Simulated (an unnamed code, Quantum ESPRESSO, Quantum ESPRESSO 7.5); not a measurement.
## Tuning the work function of Pt(100)

Aim: how a monolayer of each of several elements shifts the work function of Pt(100).

Main program and level: Quantum ESPRESSO 7.5; plane-wave DFT, PBE, GBRV ultrasoft pseudopotentials (geometry by the unnamed code with PAW datasets; geometry under PBE).

**Measured values to reproduce.**

“Anisotropic work function of elemental crystals” (2019, arxiv:1902.07811) quotes from earlier work for Pt (clean (100) face, which reconstructs): work function (clean (100) face, which reconstructs) 5.7 eV.

## (1) The starting structure

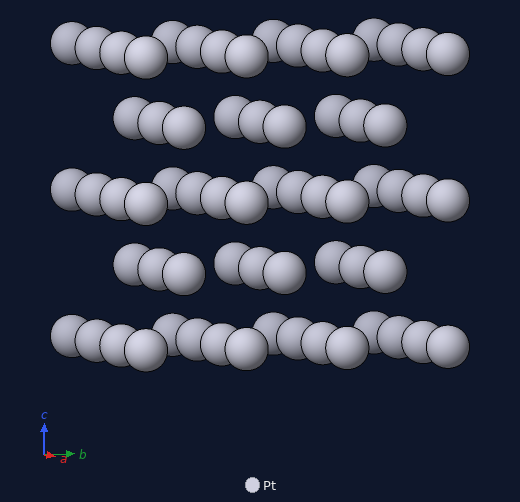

The starting structure, seen from the side, with the c axis up (platinum light grey). 3×3×1 cells are drawn. Some periodic images of atoms are drawn too.

The cell holds 5 atoms: 5 Pt. Cell: a = 2.772 Å, b = 2.772 Å, c = 23.840 Å, α = 90.0°, β = 90.0°, γ = 90.0°. It derives from Pt. Vacuum lies along c.

This is the clean slab. Each overlayer is one atom a surface cell, set on the hollow site and held there by symmetry.

## (2) Geometry from the unnamed code, clean face

A relaxation in the unnamed code fixes the structure of this slab for the runs on it.

The input, input.yaml:

```yaml
crystal:
  lattice:
    - [2.7718585823, 0.0, 0.0]
    - [0.0, 2.7718585823, 0.0]
    - [0.0, 0.0, 23.84]
  atoms:
    - { symbol: Pt, position: [0.0, 0.0, 0.3355704698] }
    - { symbol: Pt, position: [0.5, 0.5, 0.4177852349] }
    - { symbol: Pt, position: [0.0, 0.0, 0.5] }
    - { symbol: Pt, position: [0.5, 0.5, 0.5822147651] }
    - { symbol: Pt, position: [0.0, 0.0, 0.6644295302] }
kpoints:
  mp_grid: { grid: [10, 10, 1] }
hamiltonian:
  xc: pbe
scf:
  occupations: { method: fermi_dirac, width: 0.1 }
  convergence: { dr2_threshold: 1.0e-08 }
efield:
  axis: 3
  dipole_correction: true
  ramp_position: 0.97
  ramp_width: 0.04
relax:
  f_tol: 0.01
  constraints: [{ sites: [0, 1, 2] }]
output:
  write_potential: true
  write_density: true
  volumetric_format: npy
```

Run with:

```
$ dft run input.yaml --threads 4 --pin off --max-ram 8192MiB --backend cpu --events-out ev --progress --plain --runs-dir out
```

Numbers of over 12 decimals in the logs are rounded to 6 here.

Log:

```text
Engine: dft, aarch64-unknown-linux-gnu
Pseudopotentials: kind: paw
Pseudopotential: Pt, paw, valence charge 18, recommended cutoff 420 eV (normal), Pt.paw
Functional definition: PBE
  parameter kappa = 0.804
  parameter beta = 0.066725
  exchange = pbe_x(kappa = kappa, mu = beta*pi^2/3)
  correlation = pbe_c(beta = beta)
Crystal: 5 atoms, lattice volume = 183.167 Å³
Basis set: ecut = 420 eV, 3651 PW (Γ), exchange–correlation on 40×40×320 points (8 copies of the dense FFT grid, shifted against one another)
Bands: 54, of which v1, the nominal top of the filled ones, is band 45 counted from 1 (44 counted from 0)
Symmetry: 8 space group operations
k-points: 21 of 100
Non-local potential: Pt, projectors of the file, l = 0: 3, l = 1: 2, l = 2: 2, l = 3: 1
PAW form: soft (Blöchl's): semilocal exchange-correlation on the pseudo side does not see the compensation charge
PAW one-centre angular grid: Pt, 590 points (default); XC on 64 Gauss nodes
Initial density: superposition of atomic densities (neutral atoms: chi_scale 0, normalization atom), corrected by the library's trained network
Initial wavefunctions: pseudopotential atomic-orbital guess
Functional: x = pbe(κ = 0.804, μ = 0.219515), c = pbe(β = 0.066725)
SCF iter   1: F=—  HF=-62613.496770 eV  |F-HF|=—  |Δ(HF+E_count)|=         —  Δρ=1.21e-2  dr2=2.73e0  ethr=1.77e-3  p=-0.000 e·Å  D=-1.28e-4 V/Å  ΔV_dip=0.00 eV  dr2_dipole=1.86e-5  V_vac-E_F(+/−)=5.13/5.12 eV  ⟨swp⟩=8.1  Hψ=4955  notcnv=0  defer=11
efield: sawtooth ramp at fractional position 0.9700 (set: `efield.ramp_position`, or a place that a band, a saddle search or an elastic batch's reference lends), width 0.0400; the density the first Hamiltonian is built on has a dipole p = -0.000 e·Å; the dipole correction subtracts the counter field D = -1.28e-4 V/Å, which shifts the + side's vacuum level by +0.00 eV against the − side's; the planar-averaged density in the ramp window peaks in size at 1.4e-5 e/Å³
preconditioner: auto → LDOS  [metal: Δε(μ)=0.019 eV  Ē_g=7.268 eV  σ=0.100 eV  W_gap=0.05  n_scr=46 (ndim 8)  ℏωp=19.4 eV  f_vac=0.531  D(μ)=7.86/eV (n_scr^D=72)  β→1.0]
SCF iter   2: F=—  HF=-62613.440114 eV  |F-HF|=—  |Δ(HF+E_count)|=   5.67e-2  Δρ=5.89e-3  dr2=1.51e-1  ethr=1.77e-3  p=-0.000 e·Å  D=-6.19e-6 V/Å  ΔV_dip=0.00 eV  dr2_dipole=3.41e-5  V_vac-E_F(+/−)=5.77/5.77 eV  ⟨swp⟩=2.3  Hψ=1427  notcnv=0  defer=24
SCF iter   3: F=—  HF=-62613.431269 eV  |F-HF|=—  |Δ(HF+E_count)|=   8.84e-3  Δρ=2.15e-3  dr2=6.77e-2  ethr=1.67e-4  p=-0.000 e·Å  D=-4.91e-5 V/Å  ΔV_dip=0.00 eV  dr2_dipole=2.08e-5  V_vac-E_F(+/−)=5.60/5.60 eV  ⟨swp⟩=2.0  Hψ=1743  notcnv=0  defer=27
SCF iter   4: F=—  HF=-62613.426551 eV  |F-HF|=—  |Δ(HF+E_count)|=   4.72e-3  Δρ=5.72e-4  dr2=2.21e-3  ethr=7.52e-5  p=-0.000 e·Å  D=-1.96e-5 V/Å  ΔV_dip=0.00 eV  dr2_dipole=3.72e-6  V_vac-E_F(+/−)=5.70/5.70 eV  ⟨swp⟩=2.0  Hψ=1569  notcnv=0  defer=27
SCF iter   5: F=—  HF=-62613.426328 eV  |F-HF|=—  |Δ(HF+E_count)|=   2.23e-4  Δρ=3.25e-4  dr2=3.52e-4  ethr=2.45e-6  p=-0.000 e·Å  D=-1.09e-5 V/Å  ΔV_dip=0.00 eV  dr2_dipole=1.05e-6  V_vac-E_F(+/−)=5.69/5.69 eV  ⟨swp⟩=2.5  Hψ=1728  notcnv=0  defer=27
SCF iter   6: F=—  HF=-62613.426323 eV  |F-HF|=—  |Δ(HF+E_count)|=   4.68e-6  Δρ=1.52e-4  dr2=9.68e-5  ethr=3.92e-7  p=-0.000 e·Å  D=-2.99e-6 V/Å  ΔV_dip=0.00 eV  dr2_dipole=6.70e-8  V_vac-E_F(+/−)=5.68/5.68 eV  ⟨swp⟩=1.6  Hψ=1205  notcnv=0  defer=27
SCF iter   7: F=—  HF=-62613.426302 eV  |F-HF|=—  |Δ(HF+E_count)|=   2.12e-5  Δρ=5.83e-5  dr2=1.35e-5  ethr=1.08e-7  p=0.000 e·Å  D=2.17e-6 V/Å  ΔV_dip=-0.00 eV  dr2_dipole=2.64e-8  V_vac-E_F(+/−)=5.68/5.68 eV  ⟨swp⟩=1.5  Hψ=1143  notcnv=0  defer=27
SCF iter   8: F=—  HF=-62613.426313 eV  |F-HF|=—  |Δ(HF+E_count)|=   1.06e-5  Δρ=1.65e-5  dr2=1.18e-6  ethr=1.49e-8  p=0.000 e·Å  D=1.27e-6 V/Å  ΔV_dip=-0.00 eV  dr2_dipole=1.29e-9  V_vac-E_F(+/−)=5.68/5.68 eV  ⟨swp⟩=2.0  Hψ=1613  notcnv=0  defer=27
SCF iter   9: F=—  HF=-62613.426329 eV  |F-HF|=—  |Δ(HF+E_count)|=   1.62e-5  Δρ=5.81e-6  dr2=8.46e-8  ethr=1.31e-9  p=0.000 e·Å  D=1.18e-6 V/Å  ΔV_dip=-0.00 eV  dr2_dipole=6.66e-12  V_vac-E_F(+/−)=5.68/5.68 eV  ⟨swp⟩=3.1  Hψ=2148  notcnv=0  defer=25
SCF iter  10: F=-62613.426329 eV  HF=-62613.426329 eV  |F-HF|=2.20e-9  |Δ(HF+E_count)|=   8.19e-9  Δρ=1.46e-6  dr2=5.31e-9  ethr=1.11e-11  p=0.000 e·Å  D=8.00e-7 V/Å  ΔV_dip=-0.00 eV  dr2_dipole=2.48e-11  V_vac-E_F(+/−)=5.68/5.68 eV  ⟨swp⟩=10.4  Hψ=8218  notcnv=0
SCF 1 converged in 10 iterations: F = -62613.426329 eV  dr2 = 5.31e-9
  greatest PAW one-centre occupation: 1.000 electrons in one spin orbital (limit 2), on the Pt atom at site 2 (counted from 0), in its partial waves of l = 0
relax step   1: F+E_penalty+E_count = -62613.42632876 eV  Δ(F+E_penalty+E_count) = +0.000e0 eV  max|allowed force component| = 2.457e-1 eV/Å  Δτ_max = 0.0000 Å  (10 SCF iters, accepted)
Initial density: handed on by an earlier stage of this run
Initial wavefunctions: those handed on with the density
iter 1 solved again at ethr=5.42e-4 eV; its pass at ethr=3.10e-3 eV (dr2=4.88e-1 eV) is discarded
SCF iter   1: F=—  HF=-62613.449661 eV  |F-HF|=—  |Δ(HF+E_count)|=         —  Δρ=9.39e-3  dr2=5.51e-1  ethr=5.42e-4  p=0.000 e·Å  D=1.63e-7 V/Å  ΔV_dip=-0.00 eV  dr2_dipole=2.05e-1  V_vac-E_F(+/−)=5.71/5.71 eV  ⟨swp⟩=1.7  Hψ=4225  notcnv=0  defer=25
efield: sawtooth ramp at fractional position 0.9700 (set: `efield.ramp_position`, or a place that a band, a saddle search or an elastic batch's reference lends), width 0.0400; the density the first Hamiltonian is built on has a dipole p = 0.000 e·Å; the dipole correction subtracts the counter field D = 1.63e-7 V/Å, which shifts the + side's vacuum level by -0.00 eV against the − side's; the planar-averaged density in the ramp window peaks in size at 1.7e-6 e/Å³
eigensolver tolerance schedule calibrated: the retry pair's looser diagonalisation under-reported the residual by θ = 0.11 (0.15/decade); ethr = c·dr2/N_el runs at the constant in force after the calibration composes with the one it found (an armed cap, an earlier calibration), c = 4.3e-2
preconditioner: auto → LDOS  [metal: Δε(μ)=0.011 eV  Ē_g=7.302 eV  σ=0.100 eV  W_gap=0.03  n_scr=46 (ndim 8)  ℏωp=19.4 eV  f_vac=0.525  D(μ)=8.57/eV (n_scr^D=74)  β→1.0]
SCF iter   2: F=—  HF=-62613.444000 eV  |F-HF|=—  |Δ(HF+E_count)|=   5.66e-3  Δρ=4.21e-3  dr2=9.33e-2  ethr=2.66e-4  p=0.005 e·Å  D=5.07e-3 V/Å  ΔV_dip=-0.12 eV  dr2_dipole=2.11e-2  V_vac-E_F(+/−)=5.56/5.68 eV  ⟨swp⟩=2.3  Hψ=1951  notcnv=0  defer=25
[...]
SCF iter   7: F=—  HF=-62613.439291 eV  |F-HF|=—  |Δ(HF+E_count)|=   2.67e-5  Δρ=1.39e-5  dr2=1.28e-6  ethr=1.04e-8  p=-0.001 e·Å  D=-6.47e-4 V/Å  ΔV_dip=0.02 eV  dr2_dipole=2.44e-8  V_vac-E_F(+/−)=5.69/5.67 eV  ⟨swp⟩=2.0  Hψ=1670  notcnv=0  defer=29
SCF iter   8: F=—  HF=-62613.439291 eV  |F-HF|=—  |Δ(HF+E_count)|=   1.36e-8  Δρ=7.22e-6  dr2=2.31e-7  ethr=1.43e-9  p=-0.001 e·Å  D=-6.54e-4 V/Å  ΔV_dip=0.02 eV  dr2_dipole=1.54e-8  V_vac-E_F(+/−)=5.69/5.67 eV  ⟨swp⟩=2.0  Hψ=1598  notcnv=0  defer=29
SCF iter   9: F=—  HF=-62613.439291 eV  |F-HF|=—  |Δ(HF+E_count)|=   1.35e-8  Δρ=3.81e-6  dr2=4.88e-8  ethr=2.56e-10  p=-0.001 e·Å  D=-6.64e-4 V/Å  ΔV_dip=0.02 eV  dr2_dipole=2.11e-9  V_vac-E_F(+/−)=5.69/5.67 eV  ⟨swp⟩=2.2  Hψ=1612  notcnv=0  defer=29
SCF iter  10: F=—  HF=-62613.439291 eV  |F-HF|=—  |Δ(HF+E_count)|=   2.13e-8  Δρ=2.09e-6  dr2=1.50e-8  ethr=5.42e-11  p=-0.001 e·Å  D=-6.66e-4 V/Å  ΔV_dip=0.02 eV  dr2_dipole=2.53e-11  V_vac-E_F(+/−)=5.69/5.67 eV  ⟨swp⟩=2.5  Hψ=1888  notcnv=0  defer=29
SCF iter  11: F=-62613.439291 eV  HF=-62613.439291 eV  |F-HF|=2.61e-9  |Δ(HF+E_count)|=   1.99e-9  Δρ=7.14e-7  dr2=1.81e-9  ethr=1.11e-11  p=-0.001 e·Å  D=-6.65e-4 V/Å  ΔV_dip=0.02 eV  dr2_dipole=9.03e-11  V_vac-E_F(+/−)=5.69/5.67 eV  ⟨swp⟩=9.8  Hψ=7804  notcnv=0
SCF 3 converged in 11 iterations: F = -62613.439291 eV  dr2 = 1.81e-9
relax step   3: F+E_penalty+E_count = -62613.43929058 eV  Δ(F+E_penalty+E_count) = -1.202e-2 eV  max|allowed force component| = 3.944e-2 eV/Å  Δτ_max = 0.0902 Å  (11 SCF iters, accepted)
SCF iter   1: F=—  HF=-62613.439529 eV  |F-HF|=—  |Δ(HF+E_count)|=         —  Δρ=5.35e-4  dr2=1.59e-3  ethr=4.26e-5  p=-0.001 e·Å  D=-6.65e-4 V/Å  ΔV_dip=0.02 eV  dr2_dipole=5.47e-4  V_vac-E_F(+/−)=5.69/5.68 eV  ⟨swp⟩=2.0  Hψ=2018  notcnv=0  defer=29
efield: sawtooth ramp at fractional position 0.9700 (set: `efield.ramp_position`, or a place that a band, a saddle search or an elastic batch's reference lends), width 0.0400; the density the first Hamiltonian is built on has a dipole p = -0.001 e·Å; the dipole correction subtracts the counter field D = -6.65e-4 V/Å, which shifts the + side's vacuum level by +0.02 eV against the − side's; the planar-averaged density in the ramp window peaks in size at 9.3e-7 e/Å³
preconditioner: auto → LDOS  [metal: Δε(μ)=0.002 eV  Ē_g=7.340 eV  σ=0.100 eV  W_gap=0.00  n_scr=46 (ndim 8)  ℏωp=19.4 eV  f_vac=0.528  D(μ)=8.43/eV (n_scr^D=72)  β→1.0]
SCF iter   2: F=—  HF=-62613.439507 eV  |F-HF|=—  |Δ(HF+E_count)|=   2.20e-5  Δρ=2.32e-4  dr2=2.74e-4  ethr=1.76e-6  p=-0.000 e·Å  D=-3.81e-4 V/Å  ΔV_dip=0.01 eV  dr2_dipole=7.67e-5  V_vac-E_F(+/−)=5.68/5.67 eV  ⟨swp⟩=2.0  Hψ=1786  notcnv=0  defer=29
SCF iter   3: F=—  HF=-62613.439485 eV  |F-HF|=—  |Δ(HF+E_count)|=   2.16e-5  Δρ=1.51e-4  dr2=1.17e-4  ethr=3.04e-7  p=-0.001 e·Å  D=-9.68e-4 V/Å  ΔV_dip=0.02 eV  dr2_dipole=2.33e-6  V_vac-E_F(+/−)=5.70/5.67 eV  ⟨swp⟩=2.3  Hψ=1891  notcnv=0  defer=29
SCF iter   4: F=—  HF=-62613.439469 eV  |F-HF|=—  |Δ(HF+E_count)|=   1.60e-5  Δρ=1.68e-5  dr2=1.07e-6  ethr=1.30e-7  p=-0.001 e·Å  D=-7.38e-4 V/Å  ΔV_dip=0.02 eV  dr2_dipole=8.10e-8  V_vac-E_F(+/−)=5.69/5.67 eV  ⟨swp⟩=2.0  Hψ=1633  notcnv=0  defer=29
SCF iter   5: F=—  HF=-62613.439465 eV  |F-HF|=—  |Δ(HF+E_count)|=   4.10e-6  Δρ=8.15e-6  dr2=3.61e-7  ethr=1.19e-9  p=-0.001 e·Å  D=-7.36e-4 V/Å  ΔV_dip=0.02 eV  dr2_dipole=3.01e-10  V_vac-E_F(+/−)=5.69/5.67 eV  ⟨swp⟩=2.9  Hψ=2170  notcnv=0  defer=29
SCF iter   6: F=—  HF=-62613.439465 eV  |F-HF|=—  |Δ(HF+E_count)|=   6.16e-8  Δρ=4.33e-6  dr2=1.40e-7  ethr=4.01e-10  p=-0.001 e·Å  D=-7.31e-4 V/Å  ΔV_dip=0.02 eV  dr2_dipole=7.95e-10  V_vac-E_F(+/−)=5.69/5.67 eV  ⟨swp⟩=1.3  Hψ=1166  notcnv=0  defer=29
SCF iter   7: F=—  HF=-62613.439465 eV  |F-HF|=—  |Δ(HF+E_count)|=   2.45e-8  Δρ=2.10e-6  dr2=2.00e-8  ethr=1.56e-10  p=-0.001 e·Å  D=-7.31e-4 V/Å  ΔV_dip=0.02 eV  dr2_dipole=7.54e-11  V_vac-E_F(+/−)=5.69/5.67 eV  ⟨swp⟩=1.1  Hψ=1158  notcnv=0  defer=29
SCF iter   8: F=-62613.439465 eV  HF=-62613.439465 eV  |F-HF|=3.59e-9  |Δ(HF+E_count)|=   6.13e-9  Δρ=7.22e-7  dr2=2.14e-9  ethr=1.11e-11  p=-0.001 e·Å  D=-7.31e-4 V/Å  ΔV_dip=0.02 eV  dr2_dipole=1.22e-11  V_vac-E_F(+/−)=5.69/5.67 eV  ⟨swp⟩=9.3  Hψ=7378  notcnv=0
SCF 4 converged in 8 iterations: F = -62613.439465 eV  dr2 = 2.14e-9
relax step   4: F+E_penalty+E_count = -62613.43946523 eV  Δ(F+E_penalty+E_count) = -1.746e-4 eV  max|allowed force component| = 1.609e-3 eV/Å  Δτ_max = 0.0077 Å  (8 SCF iters, accepted)
NSCF: frozen V_eff on 21 k-points
the band table was solved once a step of the walk had ended and its energy, with any forces and stress, was formed, with the checks that follow a solve (5749 applications of the Hamiltonian). They found nothing against the state; the energy, forces and stress were not computed again (output.eigenvalues in the input reference)
WARN: The input density's exchange-correlation potential varies sharply where the density is thin. Do not read a vacuum level from v_tot or v_xc, or from such a field of the output density. On a cell that repeats whose density bears no net charge and no dipole along the vacuum's axis use v_es (v_loc + v_h of the components); under efield.dipole_correction with no amplitude use v_es + v_field, which holds any external [...]
SCF converged after 8 iterations
Free energy (F): -62613.439465 eV
Harris-Foulkes:  -62613.439465 eV  (|F-HF|=3.59e-9)
Internal energy: -62613.165905 eV  (E = F + TS)
E sigma→0 (E₀):  -62613.302685 eV
Entropy (-TS):   -0.273560 eV (-54.712 meV/atom)
Fermi energy:    6.251223 eV
Dipole field:    D = -0.000736 V/Å  (p = -0.000745 e·Å, saw-weighted, corrected)
Work function:   Φ+ = 5.6908 eV   Φ− = 5.6732 eV
Levels:          The Fermi level and band energies are counted from a zero that moves with the ramp; work functions are not
--- Per-component energies (eV) ---
  E_band       = -2153.710328
  E_kinetic    = 3185.004187
  E_local      = -139130.280756  (includes V_loc(G=0)·N_el)
  E_nonlocal   = 1001.002434
  E_hartree    = 67871.849215
  E_xc         = -1305.881506
  E_vxc        = -1509.933713  (∫ρ·V_xc dr)
  E_paw        = -47270.485526  (= ΣΔE_a)
  E_vpaw       = -1443.226388  (= ΣTr[D̂ρ^β])
  E_aug_tail   = 0.001007  (compensation charges beyond the density's cutoff)
  E_efield     = 0.000000  (sawtooth field / dipole correction)
  E_vefield    = 0.017594  (∫n·V_field dr)
  E_ewald      = 53035.625039
  E_smearing   = -0.273560  (= −TS)
  E_closure    = 0.000000  (closes the sum)
  Σ components = -62613.439465   (vs F -62613.439465, Δ=0.00e0)
--- Forces (eV/Å), atoms counted from 1 ---
  atom   1  Pt     0.00000000     0.00000000    -0.14859477
  atom   2  Pt     0.00000000     0.00000000    -0.23867060
  atom   3  Pt     0.00000000     0.00000000     0.38598245
  atom   4  Pt    -0.00000000     0.00000000    -0.00032622
  atom   5  Pt    -0.00000000     0.00000000     0.00160896
  max |Σ_I F_I| component: 1.67e-7 eV/Å
--- Band table (eV; the first three rows and the last of 21) ---
  k-point 0: bands = [... 41 lower, 5.2728, 5.7620, 5.8941, 5.8941, 6.2772, 6.3724, 6.5559, 6.5559, ... 5 higher]
  k-point 1: bands = [... 41 lower, 5.3168, 5.3340, 5.3764, 6.0685, 6.0705, 6.1131, 6.2659, 6.5977, ... 5 higher]
  k-point 2: bands = [... 41 lower, 4.9153, 5.2287, 5.2907, 5.7526, 5.9785, 6.3983, 6.4910, 6.7936, ... 5 higher]
  k-point 20: bands = [... 41 lower, 6.7628, 6.8347, 7.3290, 7.3603, 9.2796, 9.2796, 11.5594, 11.5594, ... 5 higher]
--- Relaxed structure (4 steps of the walk, 4 accepted, 0 SCFs on fresh bases) ---
  F+E_penalty+E_count = -62613.43946523 eV   max|allowed force component| = 1.609e-3 eV/Å
  atoms:
    - { symbol: Pt, position: [0.0, 0.0, 0.335570] }
    - { symbol: Pt, position: [0.5, 0.5, 0.417785] }
    - { symbol: Pt, position: [0.0, 0.0, 0.500000] }
    - { symbol: Pt, position: [0.5, 0.5, 0.584655] }
    - { symbol: Pt, position: [0, 0.0, 0.667712] }
```

Run time: 18 s. Hardware: 4 threads of Arm Neoverse V2, shared host; peak memory 0.56 GiB.

Step by step:

| step | energy less that of the first step (eV) | largest force component (eV/Å) |
| --- | --- | --- |
| 1 | 0.0000 | 0.2457 |
| 2 | -0.0009 | 0.1747 |
| 3 | -0.0130 | 0.0394 |
| 4 | -0.0131 | 0.0016 |

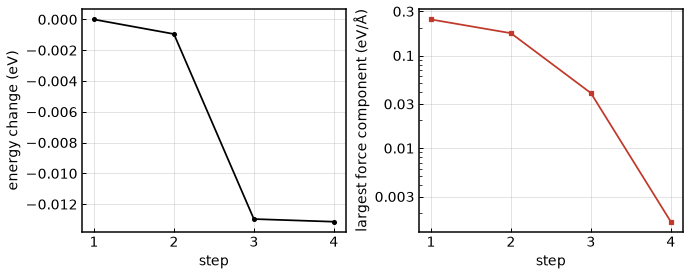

Energy and largest force along the relaxation.

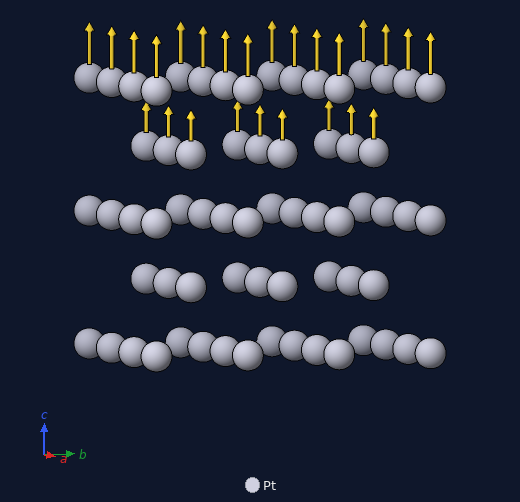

Displacements in the relaxation, exaggerated; the longest in the cell stands for 0.08 Å. 3×3×1 cells are drawn. Some periodic images of atoms are drawn too.

The atoms that moved most (Å):

| atom | dx | dy | dz | length |
| --- | --- | --- | --- | --- |
| Pt5 | 0.000 | 0.000 | 0.078 | 0.078 |
| Pt4 | 0.000 | 0.000 | 0.058 | 0.058 |

The relaxed structure:

```cif
data_structure
_symmetry_space_group_name_H-M 'P 1'
_symmetry_Int_Tables_number 1
_cell_length_a 2.7719
_cell_length_b 2.7719
_cell_length_c 23.8400
_cell_angle_alpha 90.000
_cell_angle_beta 90.000
_cell_angle_gamma 90.000
_cell_volume 183.17
loop_
_atom_site_label
_atom_site_type_symbol
_atom_site_fract_x
_atom_site_fract_y
_atom_site_fract_z
_atom_site_occupancy
Pt1 Pt 0.00000 0.00000 0.33557 1
Pt2 Pt 0.50000 0.50000 0.41779 1
Pt3 Pt 0.00000 0.00000 0.50000 1
Pt4 Pt 0.50000 0.50000 0.58465 1
Pt5 Pt 0.00000 0.00000 0.66771 1
```

The relaxation lowers the energy by 3 meV an atom. Held were the atoms numbered 1, 2 and 3; the forces quoted are those on the free ones.

Read from the output:

- free energy: -62613.4395 eV
- energy at zero smearing: -62613.3027 eV
- smearing term TS: 0.2736 eV
- Fermi energy: 6.251 eV
- symmetry operations: 8
- work function of the upper face: 5.691 eV
- work function of the lower face: 5.673 eV
- dipole along the normal: -7.45e-4 e·Å

(Continued in part 2 of 7.)

[Logs are printed without paths, hosts, clocks, repeated set-up lines and the standing remarks that a program may print on its own settings, such as how far it seeks lower states.]

[Hosts, paths, dates, database ids (printed as entryN), source tags and the programs' standing remarks are cut or masked in the printed files.]

[Maps of the electrostatic potential energy from the unnamed code leave out the sawtooth potential of an applied field or a dipole correction, so their vacuum need not be flat; planar profiles and work functions include it.]
